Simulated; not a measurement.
**Ti4N4O: single-point calculation**

Ti4N4O (slab, 9 atoms in the cell), computed with DFT, RPBE, plane waves, PAW, no spin polarisation.

The structure derives from an entry of the Crystallography Open Database. Figures and captions count atoms from 1; the log counts them from 0 in places.

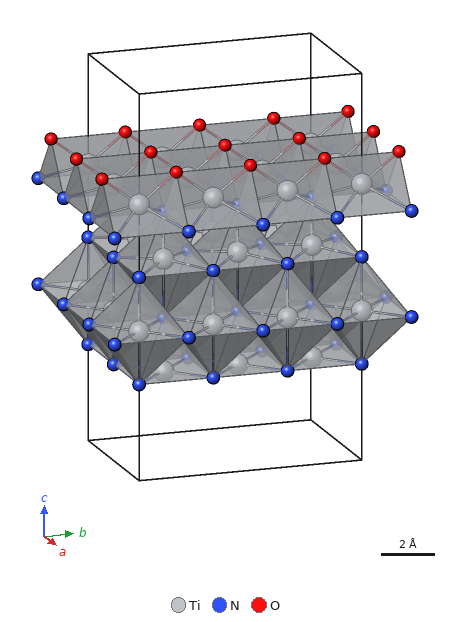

Figure 1. The structure (polyhedral view of the 2 × 3 repeat of the cell, with the vacuum cut short, seen slightly off an axis; polyhedra are completed across the faces of the cell). An atom can appear more than once, as a periodic image.

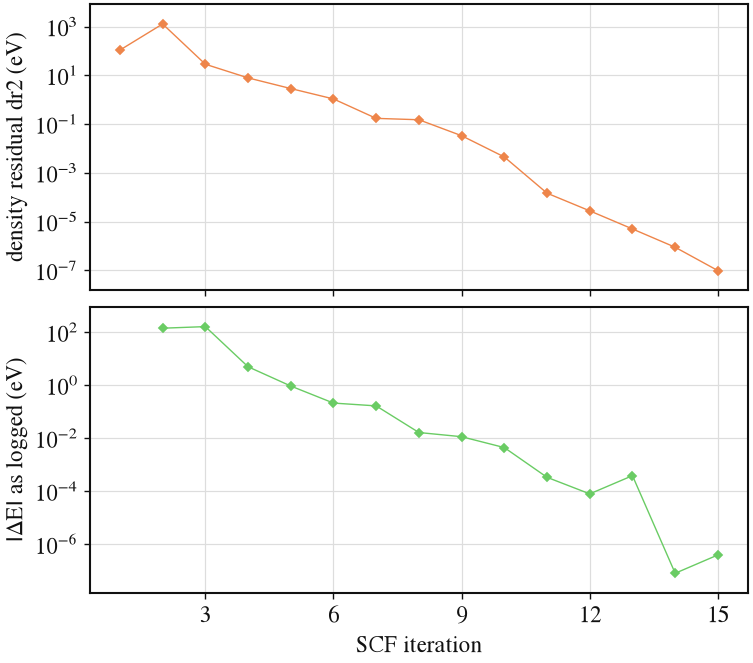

Figure 2. Convergence of the self-consistent field: density residual dr2 and size of the energy change against the SCF iteration. The residual comes down, with one marked jump up, by a factor of about 10, at step 2.

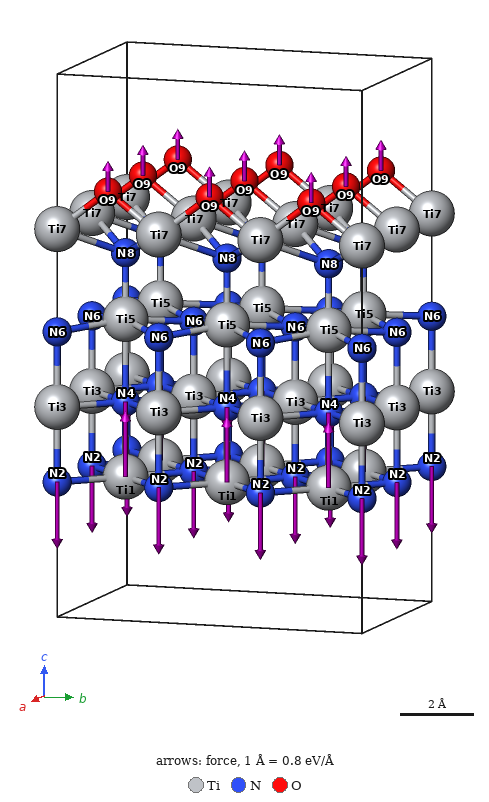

Figure 3. Forces on the atoms as pink arrows (ball-and-stick view of the 2 × 3 repeat of the cell, with the vacuum cut short, seen slightly off an axis; atoms are numbered from 1 in the order of the input); the smallest are left out. The largest act on N2 (1.51 eV/Å); Ti1 (1.47 eV/Å); O9 (0.69 eV/Å); N4 (0.52 eV/Å). The geometry is not a stationary point of this energy.

The input and output of the run follow.

The input:
```yaml
crystal:
  lattice:
    - [2.9726300482, 0.0, 0.0]
    - [0.0, 2.9726300482, 0.0]
    - [0.0, 0.0, 25.305900595]
  atoms:
    - { symbol: Ti, position: [0.5, 0.5, 0.3358900414] }
    - { symbol: "N", position: [0.0, 0.0, 0.3358900414] }
    - { symbol: Ti, position: [0.0, 0.0, 0.4189523635] }
    - { symbol: "N", position: [0.5, 0.5, 0.4189523635] }
    - { symbol: Ti, position: [0.5, 0.5, 0.5105004484] }
    - { symbol: "N", position: [0.0, 0.0, 0.5021333898] }
    - { symbol: Ti, position: [0.0, 0.0, 0.6159399401] }
    - { symbol: "N", position: [0.5, 0.5, 0.5839616117] }
    - { symbol: O, position: [0.0, 0.5, 0.6605030616] }
kpoints:
  mp_grid: { grid: [10, 10, 1] }
hamiltonian:
  xc: rpbe
  pseudopotentials: { kind: paw, source: dft }
scf:
  occupations: { method: gaussian, width: 0.1 }
output:
  forces: true
  eigenvalues: true
efield:
  axis: 3
  dipole_correction: true
  ramp_width: 0.04
```

Command:
```bash
dft run input.yaml --threads 2 --pin off --max-ram 5120MiB --backend cpu --events-out ev --progress --plain --runs-dir out
```

Output:
```
Engine: dft, aarch64-unknown-linux-gnu
Pseudopotentials: kind: paw
Pseudopotential: Ti, paw, valence charge 12, recommended cutoff 740 eV (normal), Ti.paw
Pseudopotential: N, paw, valence charge 5, recommended cutoff 870 eV (normal), N.paw
Pseudopotential: O, paw, valence charge 6, recommended cutoff 930 eV (normal), O.paw
Functional definition: RPBE
  parameter kappa = 0.804
  parameter beta = 0.06672455060314922
  exchange = rpbe_x(kappa = kappa, mu = beta*pi^2/3)
  correlation = pbe_c(beta = beta)
Crystal: 9 atoms, lattice volume = 223.616 Å³
Basis set: ecut = 930 eV, 14517 PW (Γ), exchange–correlation on 72×72×576 points (8 copies of the dense FFT grid, shifted against one another)
Bands: 46, of which v1, the nominal top of the filled ones, is band 37 counted from 1 (36 counted from 0)
Symmetry: 4 space group operations
Space group: Pmm2 (ITA 25), of the structure as read, at distance tolerance 6.1e-5 Å
k-points: 36 of 100
Non-local potential: Ti, projectors of the file, l = 0: 2, l = 1: 2, l = 2: 2, l = 3: 1
Non-local potential: N, projectors of the file, l = 0: 2, l = 1: 2, l = 2: 1, l = 3: 1
Non-local potential: O, projectors of the file, l = 0: 2, l = 1: 2, l = 2: 1
PAW form: soft (Blöchl's): semilocal exchange-correlation on the pseudo side does not see the compensation charge
PAW frozen core: Ti, regenerated for the run's functional, and the local potential with it (the file was generated under x = pbe(κ = 0.804, μ = 0.2195149727645171), c = pbe(β = 0.06672455060314922))
PAW frozen core: N, regenerated for the run's functional, and the local potential with it (the file was generated under x = pbe(κ = 0.804, μ = 0.2195149727645171), c = pbe(β = 0.06672455060314922))
PAW frozen core: O, regenerated for the run's functional, and the local potential with it (the file was generated under x = pbe(κ = 0.804, μ = 0.2195149727645171), c = pbe(β = 0.06672455060314922))
PAW one-centre angular grid: Ti, 590 points (default); XC on 64 Gauss nodes
PAW one-centre angular grid: N, 194 points (default); XC on 64 Gauss nodes
PAW one-centre angular grid: O, 110 points (default); XC on 64 Gauss nodes
Initial density: superposition of atomic densities (neutral atoms: chi_scale 0, normalization atom)
Initial wavefunctions: pseudopotential atomic-orbital guess
Functional: x = rpbe, c = pbe(β = 0.06672455060314922)
SCF iter   1: F=—  HF=-12166.066572 eV  |F-HF|=—  |Δ(HF+E_count)|=         —  Δρ=1.94e-1  dr2=1.09e2  ethr=3.10e-3  p=0.000 e·Å  D=3.78e-8 V/Å  ΔV_dip=-0.00 eV  dr2_dipole=4.31e0  V_vac-E_F(+/−)=6.01/6.01 eV  ⟨swp⟩=8.8  Hψ=8392  notcnv=0  defer=3
efield: sawtooth ramp at fractional position 0.9782 (placed from the atoms, in the widest stretch of the axis that holds none; the zero of the levels goes with the place), width 0.0400; the density the first Hamiltonian is built on has a dipole p = 0.000 e·Å; the dipole correction subtracts the counter field D = 3.78e-8 V/Å, which shifts the + side's vacuum level by -0.00 eV against the − side's; the planar-averaged density in the ramp window peaks in size at 1.5e-7 e/Å³
preconditioner: auto → LDOS  [metal: Δε(μ)=0.068 eV  Ē_g=12.262 eV  σ=0.100 eV  W_gap=0.36  n_scr=46 (ndim 8)  ℏωp=16.1 eV  f_vac=0.545  D(μ)=1.58/eV (n_scr^D=8)  β→1.0]
SCF iter   2: F=—  HF=-12308.456208 eV  |F-HF|=—  |Δ(HF+E_count)|=    1.42e2  Δρ=5.97e-1  dr2=1.29e3  ethr=3.10e-3  p=-1.036 e·Å  D=-8.38e-1 V/Å  ΔV_dip=21.21 eV  dr2_dipole=3.71e2  V_vac-E_F(+/−)=19.41/-1.80 eV  ⟨swp⟩=15.2  Hψ=15179  notcnv=0  defer=143  recentre
SCF iter   3: F=—  HF=-12145.442779 eV  |F-HF|=—  |Δ(HF+E_count)|=    1.63e2  Δρ=9.43e-2  dr2=2.87e1  ethr=3.10e-3  p=-0.073 e·Å  D=-5.94e-2 V/Å  ΔV_dip=1.50 eV  dr2_dipole=1.68e0  V_vac-E_F(+/−)=6.28/4.78 eV  ⟨swp⟩=13.4  Hψ=12106  notcnv=0  defer=106
SCF iter   4: F=—  HF=-12140.467531 eV  |F-HF|=—  |Δ(HF+E_count)|=    4.98e0  Δρ=5.10e-2  dr2=7.90e0  ethr=3.10e-3  p=0.026 e·Å  D=2.11e-2 V/Å  ΔV_dip=-0.53 eV  dr2_dipole=1.46e0  V_vac-E_F(+/−)=4.76/5.29 eV  ⟨swp⟩=9.5  Hψ=6444  notcnv=0  defer=120
SCF iter   5: F=—  HF=-12139.534636 eV  |F-HF|=—  |Δ(HF+E_count)|=   9.33e-1  Δρ=2.81e-2  dr2=2.88e0  ethr=3.10e-3  p=-0.053 e·Å  D=-4.29e-2 V/Å  ΔV_dip=1.08 eV  dr2_dipole=2.78e-1  V_vac-E_F(+/−)=6.87/5.77 eV  ⟨swp⟩=7.5  Hψ=4349  notcnv=0  defer=90
SCF iter   6: F=—  HF=-12139.323048 eV  |F-HF|=—  |Δ(HF+E_count)|=   2.12e-1  Δρ=1.78e-2  dr2=1.08e0  ethr=3.10e-3  p=-0.063 e·Å  D=-5.12e-2 V/Å  ΔV_dip=1.30 eV  dr2_dipole=2.81e-1  V_vac-E_F(+/−)=6.19/4.89 eV  ⟨swp⟩=4.8  Hψ=3324  notcnv=0  defer=86
SCF iter   7: F=—  HF=-12139.157230 eV  |F-HF|=—  |Δ(HF+E_count)|=   1.66e-1  Δρ=6.52e-3  dr2=1.72e-1  ethr=1.46e-3  p=-0.115 e·Å  D=-9.30e-2 V/Å  ΔV_dip=2.35 eV  dr2_dipole=1.07e-1  V_vac-E_F(+/−)=6.60/4.24 eV  ⟨swp⟩=4.9  Hψ=2686  notcnv=0  defer=90
SCF iter   8: F=—  HF=-12139.140853 eV  |F-HF|=—  |Δ(HF+E_count)|=   1.64e-2  Δρ=4.22e-3  dr2=1.51e-1  ethr=2.33e-4  p=-0.234 e·Å  D=-1.89e-1 V/Å  ΔV_dip=4.78 eV  dr2_dipole=2.34e-2  V_vac-E_F(+/−)=7.40/2.61 eV  ⟨swp⟩=7.0  Hψ=4172  notcnv=0  defer=105
SCF iter   9: F=—  HF=-12139.129442 eV  |F-HF|=—  |Δ(HF+E_count)|=   1.14e-2  Δρ=3.23e-3  dr2=3.34e-2  ethr=2.04e-4  p=-0.239 e·Å  D=-1.94e-1 V/Å  ΔV_dip=4.90 eV  dr2_dipole=3.87e-3  V_vac-E_F(+/−)=7.01/2.11 eV  ⟨swp⟩=5.6  Hψ=2902  notcnv=0  defer=84
SCF iter  10: F=—  HF=-12139.125016 eV  |F-HF|=—  |Δ(HF+E_count)|=   4.43e-3  Δρ=1.23e-3  dr2=4.48e-3  ethr=4.51e-5  p=-0.225 e·Å  D=-1.82e-1 V/Å  ΔV_dip=4.61 eV  dr2_dipole=5.05e-4  V_vac-E_F(+/−)=6.89/2.28 eV  ⟨swp⟩=3.5  Hψ=2940  notcnv=0  defer=69
SCF iter  11: F=—  HF=-12139.124682 eV  |F-HF|=—  |Δ(HF+E_count)|=   3.34e-4  Δρ=2.30e-4  dr2=1.46e-4  ethr=6.05e-6  p=-0.233 e·Å  D=-1.88e-1 V/Å  ΔV_dip=4.77 eV  dr2_dipole=6.69e-6  V_vac-E_F(+/−)=6.93/2.17 eV  ⟨swp⟩=2.8  Hψ=2341  notcnv=0  defer=64
SCF iter  12: F=—  HF=-12139.124762 eV  |F-HF|=—  |Δ(HF+E_count)|=   7.93e-5  Δρ=8.95e-5  dr2=2.75e-5  ethr=1.97e-7  p=-0.234 e·Å  D=-1.90e-1 V/Å  ΔV_dip=4.80 eV  dr2_dipole=3.97e-6  V_vac-E_F(+/−)=6.93/2.13 eV  ⟨swp⟩=3.0  Hψ=2953  notcnv=0  defer=63
SCF iter  13: F=—  HF=-12139.124376 eV  |F-HF|=—  |Δ(HF+E_count)|=   3.86e-4  Δρ=3.57e-5  dr2=4.97e-6  ethr=3.72e-8  p=-0.235 e·Å  D=-1.90e-1 V/Å  ΔV_dip=4.81 eV  dr2_dipole=1.73e-6  V_vac-E_F(+/−)=6.93/2.12 eV  ⟨swp⟩=2.5  Hψ=2518  notcnv=0  defer=63
SCF iter  14: F=—  HF=-12139.124376 eV  |F-HF|=—  |Δ(HF+E_count)|=   7.99e-8  Δρ=1.60e-5  dr2=8.81e-7  ethr=6.72e-9  p=-0.235 e·Å  D=-1.90e-1 V/Å  ΔV_dip=4.81 eV  dr2_dipole=2.15e-10  V_vac-E_F(+/−)=6.93/2.12 eV  ⟨swp⟩=2.9  Hψ=2822  notcnv=0  defer=62
SCF iter  15: F=-12139.124376 eV  HF=-12139.124376 eV  |F-HF|=5.22e-8  |Δ(HF+E_count)|=   3.93e-7  Δρ=6.56e-6  dr2=9.69e-8  ethr=1.35e-10  p=-0.235 e·Å  D=-1.90e-1 V/Å  ΔV_dip=4.81 eV  dr2_dipole=9.64e-9  V_vac-E_F(+/−)=6.93/2.12 eV  ⟨swp⟩=26.6  Hψ=14858  notcnv=0
SCF 1 converged in 15 iterations: F = -12139.124376 eV  dr2 = 9.69e-8
  greatest PAW one-centre occupation: 0.932 electrons in one spin orbital (limit 2), on the Ti atom at site 4 (counted from 0), in its partial waves of l = 0
SCF converged after 15 iterations
Free energy (F): -12139.124376 eV
Harris-Foulkes:  -12139.124376 eV  (|F-HF|=5.22e-8)
Internal energy: -12139.115768 eV  (E = F + TS)
E sigma→0 (E₀):  -12139.120072 eV
Entropy (-TS):   -0.008608 eV (-0.956 meV/atom)
Fermi energy:    3.076309 eV
Dipole field:    D = -0.189943 V/Å  (p = -0.234728 e·Å, saw-weighted, corrected)
Work function:   Φ+ = 6.9246 eV   Φ− = 2.1179 eV
Levels:          The Fermi level and band energies are counted from a zero that moves with the ramp; work functions are not
--- Per-component energies (eV) ---
  E_band       = -1328.676319
  E_kinetic    = 2868.172930
  E_local      = -95409.544919  (includes V_loc(G=0)·N_el)
  E_nonlocal   = 1442.757273
  E_hartree    = 45782.534684
  E_xc         = -1074.717290
  E_vxc        = -1384.352779  (∫ρ·V_xc dr)
  E_paw        = -4567.605030  (= ΣΔE_a)
  E_vpaw       = -405.419984  (= ΣTr[D̂ρ^β])
  E_aug_tail   = -0.000020  (compensation charges beyond the density's cutoff)
  E_efield     = 0.022292  (sawtooth field / dipole correction)
  E_vefield    = -5.355452  (∫n·V_field dr)
  E_ewald      = 38819.566102
  E_core_change = -0.301790  (= ΣΔE_core)
  E_smearing   = -0.008608  (= −TS)
  E_closure    = -0.000000  (closes the sum)
  Σ components = -12139.124376   (vs F -12139.124376, Δ=0.00e0)
--- Forces (eV/Å), atoms counted from 1 ---
  atom   1  Ti     0.00000000     0.00000000     1.46754323
  atom   2  N     -0.00000000     0.00000000    -1.50773226
  atom   3  Ti    -0.00000000     0.00000000    -0.13509862
  atom   4  N     -0.00000000     0.00000000    -0.52085515
  atom   5  Ti    -0.00000000     0.00000000    -0.01532497
  atom   6  N      0.00000000     0.00000000     0.07537927
  atom   7  Ti    -0.00000000     0.00000000    -0.06169657
  atom   8  N      0.00000000     0.00000000     0.00481920
  atom   9  O      0.00000000     0.00000000     0.69288898
  max |Σ_I F_I| component: 7.69e-5 eV/Å
--- Band table (eV; the first three rows and the last of 36) ---
  k-point 0: bands = ["-54.8208", "-54.8033", "-54.6998", "-54.5857", "-31.2132", "-31.1221", "-30.9560", "-30.8632", "-30.8549", "-30.8536", "-30.7827", "-30.7488", "-30.7438", "-30.7431", "-30.6351", "-30.6072", "-14.8743", "-13.4668", "-12.5240", "-12.2391", "-11.0162", "-2.6706", "-2.1361", "-1.6666", "-1.1449", "-0.3307", "0.1514", "0.1527", "0.4155", "0.5887", "0.5906", "0.6166", "0.8909", "1.0734", "1.2076", "1.3774", "1.4095", "1.5351", "2.1880", "3.6065", "3.8723", "3.8788", "4.0879", "4.2625", "4.5490", "4.7596"]
  k-point 1: bands = ["-54.8171", "-54.7988", "-54.6972", "-54.5827", "-31.2077", "-31.1151", "-30.9786", "-30.8718", "-30.8599", "-30.8461", "-30.8111", "-30.7886", "-30.7520", "-30.7405", "-30.6667", "-30.6033", "-14.8165", "-13.3397", "-12.4129", "-12.1427", "-10.9822", "-2.6905", "-2.1149", "-1.6737", "-1.1449", "-0.6792", "-0.4257", "-0.1776", "-0.0941", "0.1970", "0.2340", "0.4937", "0.6883", "0.8581", "1.1514", "1.2795", "1.4856", "2.1550", "2.7190", "3.5867", "3.7177", "4.0039", "4.3428", "4.6023", "4.8654", "5.1056"]
  k-point 2: bands = ["-54.8074", "-54.7869", "-54.6907", "-54.5749", "-31.1993", "-31.0981", "-31.0516", "-30.9308", "-30.8814", "-30.8699", "-30.8512", "-30.8257", "-30.7784", "-30.7345", "-30.7310", "-30.5932", "-14.6758", "-12.9847", "-12.1093", "-11.8807", "-10.8795", "-2.8079", "-2.4062", "-1.6858", "-1.4506", "-1.3017", "-1.0972", "-0.8619", "-0.7966", "-0.5278", "-0.5126", "-0.0778", "0.0139", "0.3386", "1.2407", "1.3683", "2.5177", "3.0085", "3.4895", "3.6045", "3.7408", "4.3473", "4.4642", "4.6822", "4.9662", "5.1506"]
  k-point 35: bands = ["-54.7520", "-54.7205", "-54.6397", "-54.5210", "-31.1757", "-31.1750", "-31.1470", "-31.1041", "-31.0519", "-31.0058", "-31.0040", "-30.9927", "-30.8987", "-30.8909", "-30.8730", "-30.8206", "-14.1233", "-12.3150", "-11.9853", "-11.5409", "-10.4358", "-2.3657", "-2.3631", "-1.9222", "-1.8595", "-1.8164", "-1.6437", "-1.6176", "-0.9302", "-0.9018", "-0.6241", "-0.2175", "-0.2158", "0.4935", "0.6855", "1.8704", "2.1168", "2.1249", "3.9521", "4.1028", "4.5351", "4.9982", "5.0243", "5.0470", "5.1032", "5.6949"]
```

Summary:

- outcome: converged
- electrons treated: 74
- free energy: −12139.1244 eV
- Fermi energy: 3.076 eV
- gap on the k-point mesh: none (metallic)
- largest force (length of the vector): 1.508 eV/Å
- hardware: 2 threads of Arm Neoverse V2, 24 GiB of memory available, shared host
- wall time: 1.8 min (CPU time 3.5 min)
- peak memory: 1.4 GiB

Remarks:

Settings chosen away from the usual ones: hamiltonian.xc set to rpbe (from pbesol); hamiltonian.pseudopotentials set to {"kind": "paw", "source": "dft"}; basis.ecutwfc removed.
